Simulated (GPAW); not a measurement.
Consider LiB (P6_3/mmc).

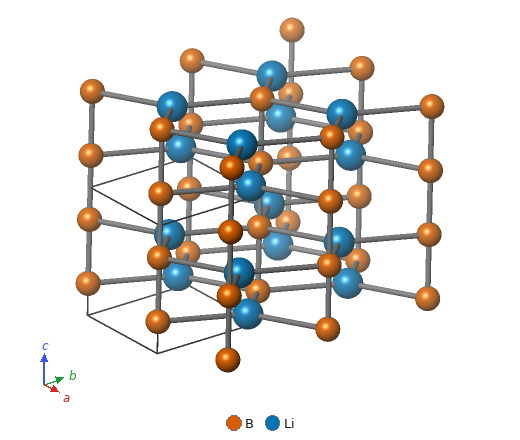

The structure (boron orange, lithium blue). 2×2×2 cells are drawn. Some periodic images of atoms are drawn too.

```cif
data_structure
_symmetry_space_group_name_H-M 'P 1'
_symmetry_Int_Tables_number 1
_cell_length_a 4.0097
_cell_length_b 4.0097
_cell_length_c 3.0954
_cell_angle_alpha 90.000
_cell_angle_beta 90.000
_cell_angle_gamma 120.000
_cell_volume 43.10
loop_
_atom_site_label
_atom_site_type_symbol
_atom_site_fract_x
_atom_site_fract_y
_atom_site_fract_z
_atom_site_occupancy
B1 B 0.00000 0.00000 0.75000 1
B2 B 0.00000 0.00000 0.25000 1
Li3 Li 0.66667 0.33333 0.75000 1
Li4 Li 0.33333 0.66667 0.25000 1
```

Absorber: atom 3, with 3 B at 2.32 Å (trigonal planar, site symmetry -6m2). Method: GPAW, LDA, excited-electron core hole (neutral cell), 24-atom cell with 6.9 Å between holes, 6×6×6 k points, dipole transitions, Gaussian full width 0.9 eV up to 4 eV, rising linearly to 3.5 eV at 25 eV.

Where do the maxima of the Li K edge fall?

Main maxima up to 24 eV above the zero (height): 3.6 eV (2.03), 8.6 eV (1.50), 10.8 eV (1.71) and 19.9 eV (0.63). A K edge sees empty p states on the absorber. The total-energy difference is 57.06 eV. One term is added: -3.34 eV, since the hole is spin-paired here and a spin-polarised one costs that much less in the free atom (computed apart). The photon energy is then 53.72 eV. The tabulated edge of the element is 54.7 eV. The functional leaves an error in such absolute values: in the free atom LDA prices this hole 1.0 eV below PBE (computed apart), and PBE is itself good to a few eV.

The Li K spectrum (energy from the lowest empty level; intensity scaled to a mean of 1 over the first 20 eV; polarised curves are means over the symmetry-equivalent atoms):

| E (eV) | isotropic | ε ⊥ c | ε ∥ c |
| --- | --- | --- | --- |
| -2.0 | 0.00 | 0.00 | 0.00 |
| -0.5 | 0.04 | 0.02 | 0.06 |
| 1.0 | 0.51 | 0.31 | 0.90 |
| 2.5 | 1.49 | 1.37 | 1.74 |
| 4.0 | 2.00 | 1.93 | 2.12 |
| 5.5 | 1.10 | 1.10 | 1.09 |
| 7.0 | 0.93 | 1.09 | 0.62 |
| 8.5 | 1.49 | 1.13 | 2.22 |
| 10.0 | 1.48 | 1.34 | 1.74 |
| 11.5 | 1.51 | 1.84 | 0.87 |
| 13.0 | 0.84 | 1.08 | 0.37 |
| 14.5 | 0.56 | 0.70 | 0.27 |
| 16.0 | 0.36 | 0.44 | 0.20 |
| 17.5 | 0.40 | 0.38 | 0.46 |
| 19.0 | 0.60 | 0.51 | 0.78 |
| 20.5 | 0.62 | 0.55 | 0.77 |
| 22.0 | 0.56 | 0.48 | 0.74 |
| 23.5 | 0.54 | 0.44 | 0.75 |
| 25.0 | 0.58 | 0.51 | 0.73 |
| 26.5 | 0.58 | 0.55 | 0.64 |
| 28.0 | 0.56 | 0.55 | 0.57 |
| 29.5 | 0.51 | 0.51 | 0.52 |

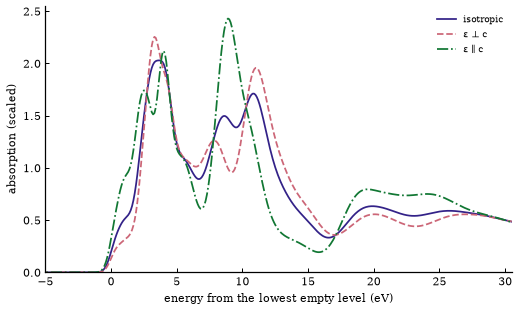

The Li K edge.

The structure is a computed Materials Project entry and may be a hypothetical form.

Run times and hardware (GPAW, LDA, LiB, cutoff 500 eV), all on 4 MPI ranks of Arm Neoverse V2, shared host:

| run | atoms | k-mesh | spectrum's k-mesh | empty bands | core hole | wall time |
| --- | --- | --- | --- | --- | --- | --- |
| SCF | 4 | 7×7×8 | – | – | – | 8.5 s |
| core-level spectrum | 24 | 5×5×5 | 6×6×6 | 156 | XCH | 17 min |

[Banner, clock and machine lines of the logs are left out without a mark of their own.]

[Logs are printed without paths, hosts, clocks, repeated set-up lines and the standing remarks that a program may print on its own settings, such as how far it seeks lower states.]

[Hosts, paths, dates, database ids (printed as entryN), source tags and the programs' standing remarks are cut or masked in the printed files.]

[Lists of maxima count a maximum above −3 eV only where it reaches 4 % of the highest in the window and stands out from its surroundings by 2 % of it (1.5 % where it reaches 55 %); shoulders and weaker maxima are passed over, and of the rest the first, up to two pre-edge ones and the few strongest are named.]
